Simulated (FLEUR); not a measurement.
# CrCuO2: parallel and opposed starts, part 2 of 4

Wanted: the moments of CrCuO2 and the energy of each order that was tried.

FLEUR MaX-R8.1; PBE; all-electron FLAPW, Dirac cores, scalar-relativistic bands.

So far, largest spin moment in the muffin-tin sphere (μB): step 2 (order 1, typed as ferro ++) 2.84.

### Step 3. Run 2 (antiferro q=(0,1/2,1/2) +-+-)

An opposed order shows whether neighbours prefer unlike signs.

The cell is doubled to 8 atoms to hold this order. The mesh is halved along the doubled vector, so that both cells sample the same points. The k list default-1 (kpts.xml, not shown) is a Γ-centred 8×4×8 mesh. The seed on Cu dies away in this run, so the pattern is judged on the other seeded atoms.

The input, inp.xml:

```
<?xml version="1.0" encoding="UTF-8" standalone="no"?>
<fleurInput fleurInputVersion="0.39">
   <comment>
      CrCuO2
   </comment>
   <calculationSetup>
      <cutoffs Kmax="4.4" Gmax="13.2" GmaxXC="13.2" numbands="0"/>
      <scfLoop itmax="90" minDistance="0.00002" maxIterBroyd="40" imix="Anderson" alpha="0.05" precondParam="0.7" spinf="2.0" sdNocoIR="T"/>
      <coreElectrons ctail="T" frcor="F" kcrel="0" coretail_lmax="0"/>
      <xcFunctional name="pbe" relativisticCorrections="F"/>
      <magnetism jspins="2"/>
      <soc l_soc="F" theta="0.0" phi="0.0" spav="F"/>
      <expertModes spex="0" secvar="F"/>
      <geometryOptimization l_f="F" forcealpha="1.0" forcemix="BFGS" epsdisp="0.00001" epsforce="0.00001"/>
      <ldaU l_linMix="F" mixParam="0.05" spinf="1.0"/>
   </calculationSetup>
   <cell>
      <bzIntegration valenceElectrons="74.0" mode="hist" fermiSmearingEnergy="0.00110248">
         <kPointListSelection listName="default-1"/>
         <xi:include xmlns:xi="http://www.w3.org/2001/XInclude" href="kpts.xml"> </xi:include>
      </bzIntegration>
      <xi:include xmlns:xi="http://www.w3.org/2001/XInclude" href="sym.xml"> </xi:include>
      <bulkLattice scale="1.0">
         <bravaisMatrix>
            <row-1>    2.8094558294428196     1.6220400793972072    10.7714389102200006</row-1>
            <row-2>   -5.6189116588856391     3.2440801587944144    21.5428778204400011</row-2>
            <row-3>   -2.8094558294428196    -1.6220400793972072    21.5428778204400011</row-3>
         </bravaisMatrix>
      </bulkLattice>
   </cell>
   <atomSpecies>
      <species name="Chromium (3.000" element="Cr" atomicNumber="24">
         <mtSphere radius="2.44" gridPoints="807" logIncrement="0.015"/>
         <atomicCutoffs lmax="10" lnonsphr="8"/>
         <electronConfig flipSpins="F">
            <coreConfig>(1s1/2) (2s1/2) (2p1/2) (2p3/2)</coreConfig>
            <valenceConfig>(3s1/2) (3p1/2) (3p3/2) (4s1/2) (3d3/2) (3d5/2)</valenceConfig>
            <stateOccupation state="(4s1/2)" spinUp="0.5" spinDown="0.5"/>
            <stateOccupation state="(3d3/2)" spinUp="1.0" spinDown="1.0"/>
            <stateOccupation state="(3d5/2)" spinUp="3.0" spinDown="0.0"/>
         </electronConfig>
         <energyParameters s="4" p="4" d="3" f="4"/>
         <lo type="SCLO" l="0" n="3" eDeriv="0"/>
         <lo type="SCLO" l="1" n="3" eDeriv="0"/>
      </species>
      <species name="Chromium (-3.000" element="Cr" atomicNumber="24">
         <mtSphere radius="2.44" gridPoints="807" logIncrement="0.015"/>
         <atomicCutoffs lmax="10" lnonsphr="8"/>
         <electronConfig flipSpins="F">
            <coreConfig>(1s1/2) (2s1/2) (2p1/2) (2p3/2)</coreConfig>
            <valenceConfig>(3s1/2) (3p1/2) (3p3/2) (4s1/2) (3d3/2) (3d5/2)</valenceConfig>
            <stateOccupation state="(4s1/2)" spinUp="0.5" spinDown="0.5"/>
            <stateOccupation state="(3d3/2)" spinUp="1.0" spinDown="1.0"/>
            <stateOccupation state="(3d5/2)" spinUp="0.0" spinDown="3.0"/>
         </electronConfig>
         <energyParameters s="4" p="4" d="3" f="4"/>
         <lo type="SCLO" l="0" n="3" eDeriv="0"/>
         <lo type="SCLO" l="1" n="3" eDeriv="0"/>
      </species>
      <species name="Copper (Cu1.001" element="Cu" atomicNumber="29">
         <mtSphere radius="2.17" gridPoints="717" logIncrement="0.017"/>
         <atomicCutoffs lmax="8" lnonsphr="6"/>
         <electronConfig flipSpins="F">
            <coreConfig>(1s1/2) (2s1/2) (2p1/2) (2p3/2) (3s1/2) (3p1/2) (3p3/2)</coreConfig>
            <valenceConfig>(4s1/2) (3d3/2) (3d5/2)</valenceConfig>
            <stateOccupation state="(4s1/2)" spinUp="1.0" spinDown="0.0"/>
         </electronConfig>
         <energyParameters s="4" p="4" d="3" f="4"/>
      </species>
      <species name="Copper (Cu-1.001" element="Cu" atomicNumber="29">
         <mtSphere radius="2.17" gridPoints="717" logIncrement="0.017"/>
         <atomicCutoffs lmax="8" lnonsphr="6"/>
         <electronConfig flipSpins="F">
            <coreConfig>(1s1/2) (2s1/2) (2p1/2) (2p3/2) (3s1/2) (3p1/2) (3p3/2)</coreConfig>
            <valenceConfig>(4s1/2) (3d3/2) (3d5/2)</valenceConfig>
            <stateOccupation state="(4s1/2)" spinUp="0.0" spinDown="1.0"/>
         </electronConfig>
         <energyParameters s="4" p="4" d="3" f="4"/>
      </species>
      <species name="Oxygen (O)" element="O" atomicNumber="8">
         <mtSphere radius="1.23" gridPoints="407" logIncrement="0.026"/>
         <atomicCutoffs lmax="6" lnonsphr="4"/>
         <electronConfig flipSpins="F">
            <coreConfig>(1s1/2)</coreConfig>
            <valenceConfig>(2s1/2) (2p1/2) (2p3/2)</valenceConfig>
            <stateOccupation state="(2p1/2)" spinUp="0.666667" spinDown="0.666667"/>
            <stateOccupation state="(2p3/2)" spinUp="1.333333" spinDown="1.333333"/>
         </electronConfig>
         <energyParameters s="2" p="2" d="3" f="4"/>
      </species>
   </atomSpecies>
   <atomGroups>
      <atomGroup species="Chromium (3.000">
         <relPos label="                   1">1.000/2.000 .0000000000 1.000/2.000</relPos>
         <force calculate="T" relaxXYZ="TTT"/>
      </atomGroup>
      <atomGroup species="Chromium (-3.000">
         <relPos label="                   2">1.000/2.000 1.000/2.000 1.000/2.000</relPos>
         <force calculate="T" relaxXYZ="TTT"/>
      </atomGroup>
      <atomGroup species="Copper (Cu1.001">
         <relPos label="                   3">.0000000000 .0000000000 .0000000000</relPos>
         <force calculate="T" relaxXYZ="TTT"/>
      </atomGroup>
      <atomGroup species="Copper (Cu-1.001">
         <relPos label="                   4">.0000000000 1.000/2.000 .0000000000</relPos>
         <force calculate="T" relaxXYZ="TTT"/>
      </atomGroup>
      <atomGroup species="Oxygen (O)">
         <relPos label="                   5">.1079200000 .0000000000 .1079200000</relPos>
         <relPos label="                   7">-.1079200000 .0000000000 -.1079200000</relPos>
         <force calculate="T" relaxXYZ="TTT"/>
      </atomGroup>
      <atomGroup species="Oxygen (O)">
         <relPos label="                   6">.1079200000 1.000/2.000 .1079200000</relPos>
         <relPos label="                   8">-.1079200000 1.000/2.000 -.1079200000</relPos>
         <force calculate="T" relaxXYZ="TTT"/>
      </atomGroup>
   </atomGroups>
   <output dos="F" band="F" slice="F">
      <bandDOS minEnergy="-.5*Htr" maxEnergy="0.5*Htr" sigma="0.015" storeEVData="T"/>
      <plotting iplot="0" polar="F">
         <plot TwoD="T" vec1="  1.0  0.0  0.0" vec2="  0.0  1.0  0.0" vec3="  0.0  0.0  1.0" zero="  0.0  0.0  0.0" file="plot"/>
      </plotting>
      <moessbauerParams electricFieldGradient="F" isomerShift="F" coreHyperfine="F" valenceHyperfine="F"/>
   </output>
</fleurInput>
```

The input, crystal.txt:

```
CrCuO2
&input film=F cartesian=F /
1.48670000000  0.85834664520  5.70000000000
-2.97340000000  1.71669329040  11.40000000000
-1.48670000000  -0.85834664520  11.40000000000
1.8897261246
1.0 1.0 1.0

8
24 0.50000000000  0.00000000000  0.50000000000 : 3.000
24 0.50000000000  0.50000000000  0.50000000000 : -3.000
29 0.00000000000  0.00000000000  0.00000000000 : 1.001
29 0.00000000000  0.50000000000  0.00000000000 : -1.001
8 0.10792000000  0.00000000000  0.10792000000
8 0.10792000000  0.50000000000  0.10792000000
8 0.89208000000  0.00000000000  0.89208000000
8 0.89208000000  0.50000000000  0.89208000000

&kpt div1=8 div2=4 div3=8 gamma=T /
```

Started as:

```bash
$ OMP_NUM_THREADS=1 inpgen -f crystal.txt > inpgen.log  # inp.xml is then edited as shown
$ OMP_NUM_THREADS=1 mpirun -n 4 fleur_MPI > fleur.log
```

Output:

```text
[banner, memory and clock lines left out]
Welcome to FLEUR        (www.flapw.de)
      MaX-Release 8.1          (www.max-centre.eu)

 ========== k-point set info ==========
 Selected k-point list: default-1
 k-point list type: mesh
 8 x 4 x 8
 Number of k points: 132

 ------------Calculation Setup---------------------------
 Number of PE/node        :            4
 Number of OMP-threads    :            1
 k-points in parallel     :            4
 pe's per k-point         :            1
 No of k-point loops      :           33
 Eigenvalue solver        :       lapack
 Number of basis functions:          912
 Approximate size of matrices (H+S) per k-point:         0.012 GB
 Iteration:     1   Distance:      43.36740867 me/bohr^3
 Iteration:     2   Distance:      36.13903562 me/bohr^3
 Iteration:     3   Distance:      18.22603947 me/bohr^3
 Iteration:     4   Distance:      13.70652300 me/bohr^3
 Iteration:     5   Distance:      16.68335554 me/bohr^3
 Iteration:     6   Distance:       9.24245784 me/bohr^3
 Iteration:     7   Distance:       3.28757953 me/bohr^3
 Iteration:     8   Distance:       2.50678456 me/bohr^3
 Iteration:     9   Distance:       0.81142609 me/bohr^3
 Iteration:    10   Distance:       0.94473908 me/bohr^3
 Iteration:    11   Distance:       0.48605912 me/bohr^3
 Iteration:    12   Distance:       0.20019703 me/bohr^3
 Iteration:    13   Distance:       0.10363864 me/bohr^3
 Iteration:    14   Distance:       0.09618287 me/bohr^3
 Iteration:    15   Distance:       0.01520600 me/bohr^3
 Iteration:    16   Distance:       0.00475234 me/bohr^3
 Iteration:    17   Distance:       0.00178581 me/bohr^3
 Iteration:    18   Distance:       0.00077225 me/bohr^3
 Iteration:    19   Distance:       0.00027789 me/bohr^3
 Iteration:    20   Distance:       0.00005159 me/bohr^3
 Iteration:    21   Distance:       0.00006649 me/bohr^3
 Iteration:    22   Distance:       0.00000864 me/bohr^3

 ********************************************************************
 Run finished successfully
 Stop message:
   all done
 ********************************************************************

--- out.xml (last complete iteration) ---
<iteration numberForCurrentRun="   22" overallNumber="   22">
         [... left out ...]
         <bandgap value="1.4156165130" units="eV"/>
         <sumValenceSingleParticleEnergies value="-20.2646839200" units="Htr"/>
         <FermiEnergy value="0.2812324295" units="Htr"/>
         <valenceDensity>
            <mtCharges spin="1">
               <mtCharge atomType="1" total="7.9748785" s="1.1700407" p="3.2527809" d="3.4294049" f="0.0850329"/>
               <mtCharge atomType="2" total="5.2289956" s="1.1537636" p="3.2336021" d="0.7135267" f="0.0869658"/>
               <mtCharge atomType="3" total="4.8977113" s="0.1793873" p="0.1244879" d="4.5681617" f="0.0178821"/>
               <mtCharge atomType="4" total="4.8884925" s="0.1861091" p="0.1254280" d="4.5510172" f="0.0181059"/>
               <mtCharge atomType="5" total="1.9089292" s="0.5928336" p="1.3137347" d="0.0021163" f="0.0002078"/>
               <mtCharge atomType="6" total="1.9066126" s="0.5922611" p="1.3114823" d="0.0025702" f="0.0002564"/>
            </mtCharges>
            <mtCharges spin="2">
               <mtCharge atomType="1" total="5.2289956" s="1.1537636" p="3.2336021" d="0.7135267" f="0.0869658"/>
               <mtCharge atomType="2" total="7.9748785" s="1.1700407" p="3.2527809" d="3.4294049" f="0.0850329"/>
               <mtCharge atomType="3" total="4.8884925" s="0.1861091" p="0.1254280" d="4.5510172" f="0.0181059"/>
               <mtCharge atomType="4" total="4.8977113" s="0.1793873" p="0.1244879" d="4.5681617" f="0.0178821"/>
               <mtCharge atomType="5" total="1.9066126" s="0.5922611" p="1.3114823" d="0.0025702" f="0.0002564"/>
               <mtCharge atomType="6" total="1.9089292" s="0.5928336" p="1.3137347" d="0.0021163" f="0.0002078"/>
            </mtCharges>
            <spinDependentCharge spin="1" total="37.0000000" interstitial="6.3788386" mtSpheres="30.6211614"/>
            <spinDependentCharge spin="2" total="37.0000000" interstitial="6.3788386" mtSpheres="30.6211614"/>
            <totalCharge value="74.0000000000"/>
         </valenceDensity>
         [... left out ...]
         <magneticMomentsInMTSpheres units="muBohr">
            <globalMagMoment atomType="1" vec="0.00000   0.00000   2.74588"/>
            <localMagMoment atomType="1" vec="0.00000   0.00000   2.74588"/>
            <globalMagMoment atomType="2" vec="0.00000   0.00000  -2.74588"/>
            <localMagMoment atomType="2" vec="0.00000   0.00000  -2.74588"/>
            <globalMagMoment atomType="3" vec="0.00000   0.00000   0.00923"/>
            <localMagMoment atomType="3" vec="0.00000   0.00000   0.00923"/>
            <globalMagMoment atomType="4" vec="0.00000   0.00000  -0.00923"/>
            <localMagMoment atomType="4" vec="0.00000   0.00000  -0.00923"/>
            <globalMagMoment atomType="5" vec="0.00000   0.00000   0.00232"/>
            <localMagMoment atomType="5" vec="0.00000   0.00000   0.00232"/>
            <globalMagMoment atomType="6" vec="0.00000   0.00000  -0.00232"/>
            <localMagMoment atomType="6" vec="0.00000   0.00000  -0.00232"/>
         </magneticMomentsInMTSpheres>
         [... left out ...]
         <totalEnergy value="    -5712.8685128967" units="Htr">
            <sumOfEigenvalues value="    -3265.8308808761">
               <coreElectrons value="-3245.5661969561"/>
               <valenceElectrons value="-20.2646839200"/>
            </sumOfEigenvalues>
            <densityCoulombPotentialIntegral value="-8712.5585565222"/>
            <densityEffectivePotentialIntegral value="-9058.9749828592"/>
            <chargeDenXCDenIntegral value="-267.1104193759"/>
            <FockExchangeEnergyValence value="0.0000000000"/>
            <FockExchangeEnergyCore value="0.0000000000"/>
         [... left out ...]
            <tkbTimesEntropy value="0.0000000000"/>
            <freeEnergy value="-5712.8685128967"/>
            <extrapolationTo0K value="-5712.8685128967"/>
         </totalEnergy>
         <densityConvergence units="me/bohr^3">
            <chargeDensity spin="1" distance="0.0000048589"/>
            <chargeDensity spin="2" distance="0.0000048529"/>
            <overallChargeDensity distance="0.0000086370"/>
            <spinDensity distance="0.0000044408"/>
         </densityConvergence>
      </iteration>
```

Run time: 29 min. Hardware: 4 MPI ranks of Arm Neoverse N1, shared host; peak memory 1.1 GiB; 1.9 h of CPU time.

Spin moment in the muffin-tin sphere by atom:

| atom | spin moment in the muffin-tin sphere (μB) |
| --- | --- |
| Cr1 | 2.75 |
| Cr2 | -2.75 |
| Cu3 | 0.01 |
| Cu4 | -0.01 |
| O5 | 0.00 |
| O6 | 0.00 |
| O7 | 0.00 |
| O8 | 0.00 |

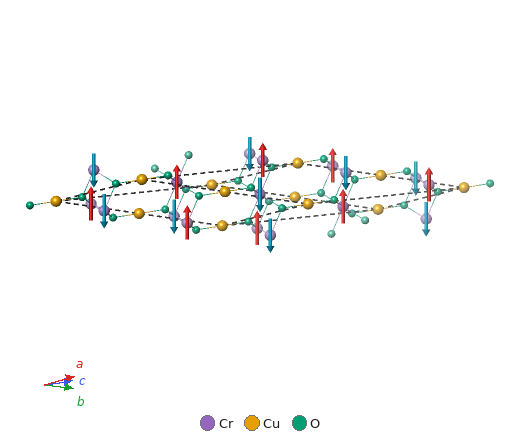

Spin moment in the muffin-tin sphere as arrows, the longest 2.75 μB. Up and down stand for the sign. Arrows give size and sign along the axis of quantisation, drawn up and down the page. The two directions have two colours. Some periodic images of atoms are drawn too.

Read from the output:

```yaml
free_energy: -155455.0717 eV
program_s_band_gap_on_this_mesh_in_a_metal_only_a_level_spacing: 1.416 eV
magnetization: 0 μB
final_state: antiferromagnetic
```

It lies 17.2 meV a seeded atom under the first start, and its largest moment is 2.75 μB against 2.84 μB.

### Step 4. Start 3: antiferro q=(0,0,1/2) +-+-

Reversing part of the moments tests the sign of the couplings between them.

This order needs a doubled cell of 8 atoms. The mesh is halved along the doubled vector, so that both cells sample the same points. The k list default-1 (kpts.xml, not shown) is a Γ-centred 8×8×4 mesh. The seed on Cu dies away in this run, so the pattern is judged on the other seeded atoms.

Changes to inp.xml since step 3:

```diff
@@ -25,4 +25,4 @@
             <row-1>    2.8094558294428196     1.6220400793972072    10.7714389102200006</row-1>
-            <row-2>   -5.6189116588856391     3.2440801587944144    21.5428778204400011</row-2>
-            <row-3>   -2.8094558294428196    -1.6220400793972072    21.5428778204400011</row-3>
+            <row-2>   -2.8094558294428196     1.6220400793972072    10.7714389102200006</row-2>
+            <row-3>    0.0000000000000000    -6.4881603175888287    21.5428778204400011</row-3>
          </bravaisMatrix>
@@ -93,3 +93,3 @@
       <atomGroup species="Chromium (3.000">
-         <relPos label="                   1">1.000/2.000 .0000000000 1.000/2.000</relPos>
+         <relPos label="                   1">1.000/2.000 1.000/2.000 1.000/4.000</relPos>
          <force calculate="T" relaxXYZ="TTT"/>
@@ -97,3 +97,3 @@
       <atomGroup species="Chromium (-3.000">
-         <relPos label="                   2">1.000/2.000 1.000/2.000 1.000/2.000</relPos>
+         <relPos label="                   2">1.000/2.000 1.000/2.000 -1.000/4.000</relPos>
          <force calculate="T" relaxXYZ="TTT"/>
@@ -105,3 +105,3 @@
       <atomGroup species="Copper (Cu-1.001">
-         <relPos label="                   4">.0000000000 1.000/2.000 .0000000000</relPos>
+         <relPos label="                   4">.0000000000 .0000000000 1.000/2.000</relPos>
          <force calculate="T" relaxXYZ="TTT"/>
@@ -109,4 +109,3 @@
       <atomGroup species="Oxygen (O)">
-         <relPos label="                   5">.1079200000 .0000000000 .1079200000</relPos>
-         <relPos label="                   7">-.1079200000 .0000000000 -.1079200000</relPos>
+         <relPos label="                   5">.1079200000 .1079200000 .0539600000</relPos>
          <force calculate="T" relaxXYZ="TTT"/>
@@ -114,4 +113,11 @@
       <atomGroup species="Oxygen (O)">
-         <relPos label="                   6">.1079200000 1.000/2.000 .1079200000</relPos>
-         <relPos label="                   8">-.1079200000 1.000/2.000 -.1079200000</relPos>
+         <relPos label="                   6">.1079200000 .1079200000 -.4460400000</relPos>
+         <force calculate="T" relaxXYZ="TTT"/>
+      </atomGroup>
+      <atomGroup species="Oxygen (O)">
+         <relPos label="                   7">-.1079200000 -.1079200000 .4460400000</relPos>
+         <force calculate="T" relaxXYZ="TTT"/>
+      </atomGroup>
+      <atomGroup species="Oxygen (O)">
+         <relPos label="                   8">-.1079200000 -.1079200000 -.0539600000</relPos>
          <force calculate="T" relaxXYZ="TTT"/>
```

The input, crystal.txt:

```
CrCuO2
&input film=F cartesian=F /
1.48670000000  0.85834664520  5.70000000000
-1.48670000000  0.85834664520  5.70000000000
0.00000000000  -3.43338658080  11.40000000000
1.8897261246
1.0 1.0 1.0

8
24 0.50000000000  0.50000000000  0.25000000000 : 3.000
24 0.50000000000  0.50000000000  0.75000000000 : -3.000
29 0.00000000000  0.00000000000  0.00000000000 : 1.001
29 0.00000000000  0.00000000000  0.50000000000 : -1.001
8 0.10792000000  0.10792000000  0.05396000000
8 0.10792000000  0.10792000000  0.55396000000
8 0.89208000000  0.89208000000  0.44604000000
8 0.89208000000  0.89208000000  0.94604000000

&kpt div1=8 div2=8 div3=4 gamma=T /
```

Output:

```text
[banner, memory and clock lines left out]
Welcome to FLEUR        (www.flapw.de)
      MaX-Release 8.1          (www.max-centre.eu)

 ========== k-point set info ==========
 Selected k-point list: default-1
 k-point list type: mesh
 0 x 0 x 0
 Number of k points: 80

 [... set-up left out ...]
 Iteration:     1   Distance:      43.35483814 me/bohr^3
 Iteration:     2   Distance:      36.13159199 me/bohr^3
 Iteration:     3   Distance:      18.20570874 me/bohr^3
 Iteration:     4   Distance:      13.68707471 me/bohr^3
 Iteration:     5   Distance:      16.43809041 me/bohr^3
[...]
<sumOfEigenvalues value="    -3265.8296582259">
               <coreElectrons value="-3245.5655198498"/>
               <valenceElectrons value="-20.2641383761"/>
            </sumOfEigenvalues>
         [... left out ...]
            <freeEnergy value="-5712.8684932951"/>
            <extrapolationTo0K value="-5712.8684932951"/>
         </totalEnergy>
         <densityConvergence units="me/bohr^3">
            <chargeDensity spin="1" distance="0.0000061291"/>
            <chargeDensity spin="2" distance="0.0000061707"/>
            <overallChargeDensity distance="0.0000046042"/>
            <spinDensity distance="0.0000114056"/>
         </densityConvergence>
      </iteration>
```

Run time: 28 min. Hardware: 4 MPI ranks; peak memory 1.2 GiB; 1.8 h of CPU time.

Spin moment in the muffin-tin sphere by atom:

| atom | spin moment in the muffin-tin sphere (μB) |
| --- | --- |
| Cr1 | 2.75 |
| Cr2 | -2.75 |
| Cu3 | 0.00 |
| Cu4 | 0.00 |
| O5 | 0.00 |
| O6 | 0.00 |
| O7 | 0.00 |
| O8 | 0.00 |

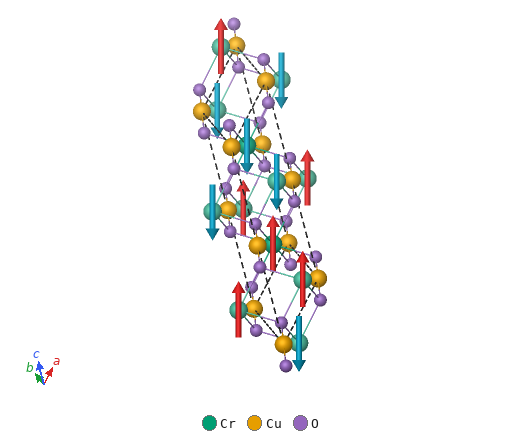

Spin moment in the muffin-tin sphere as arrows, the longest 2.75 μB. Up and down stand for the sign. Arrows give size and sign along the axis of quantisation, drawn up and down the page. The two directions have two colours. Some periodic images of atoms are drawn too.

Numbers from this step:

```yaml
free_energy: -155455.0711 eV
program_s_band_gap_on_this_mesh_in_a_metal_only_a_level_spacing: 1.415 eV
magnetization: 0 μB
final_state: antiferromagnetic
```

It lies 17.1 meV a seeded atom under the first start, and its largest moment is 2.75 μB against 2.84 μB.

(Part 2 of 4 ends here.)

[Logs and program files are shortened in this print: banners, set-up blocks, solver, clock and traceback lines can be left out without a mark of their own.]

[Logs are printed without paths, hosts, clocks, repeated set-up lines and the standing remarks that a program may print on its own settings, such as how far it seeks lower states.]

[Hosts, paths, dates, database ids (printed as entryN), source tags and the programs' standing remarks are cut or masked in the printed files.]

[Where a cell is said to come from a database of computed structures, the database is the Materials Project.]
